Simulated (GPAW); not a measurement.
# TiAg: near-edge structure at the Ag L₃ edge

TiAg, tetragonal, space group P4/mmm (No. 123), a = 2.902 Å and c = 4.077 Å. The absorbing Ag atom has eight Ti at 2.89 Å and four Ag at 2.90 Å as nearest neighbours. GPAW gave the spectrum, with PBE and dipole transitions into the empty bands. One of the 8 atoms of the repeated cell carries a core hole, and the excited electron sits in the lowest empty state. Each line is drawn as a Gaussian of 2.4 eV full width that widens to 3.5 eV at 25 eV.

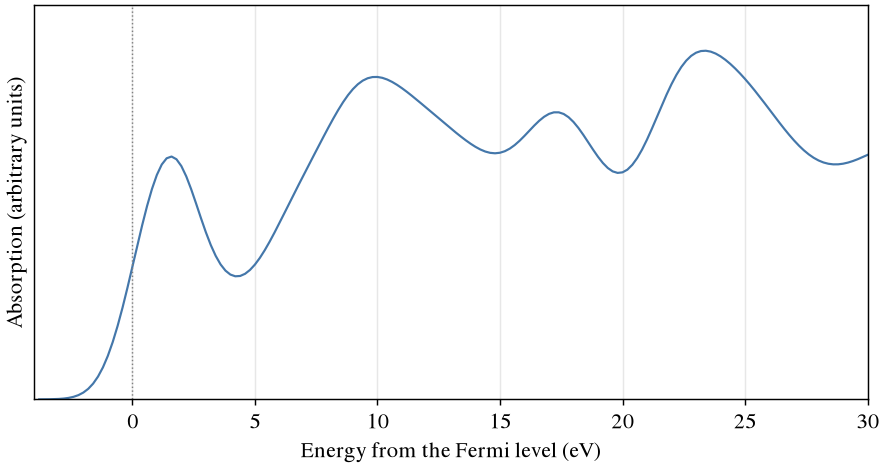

**How many maxima does the curve show between 0 and 30 eV?** Four: at 1.6, 9.9, 17.3 and 23.4 eV.

**Which states does this edge probe?** An L₃ edge shows transitions from the 2p level into empty d and, weakly, s states on the absorbing atom.

The L₂ edge, which follows at higher energy, isn't included. With holes 5.8 Å apart the shape may not be converged with the size of the cell.

Unless a measurement is named, the values are calculated.

What the underlying runs cost (GPAW, PBE, TiAg, cutoff 430 eV), all on 2 MPI ranks of Arm Neoverse V1, shared host:

| run | atoms | k-mesh | spectrum's k-mesh | empty bands | core hole | wall time |
| --- | --- | --- | --- | --- | --- | --- |
| SCF | 2 | 9×9×6 | – | – | – | 13 s |
| core-level spectrum | 8 | 6×6×6 | 6×6×6 | 105 | XCH | 5.6 min |
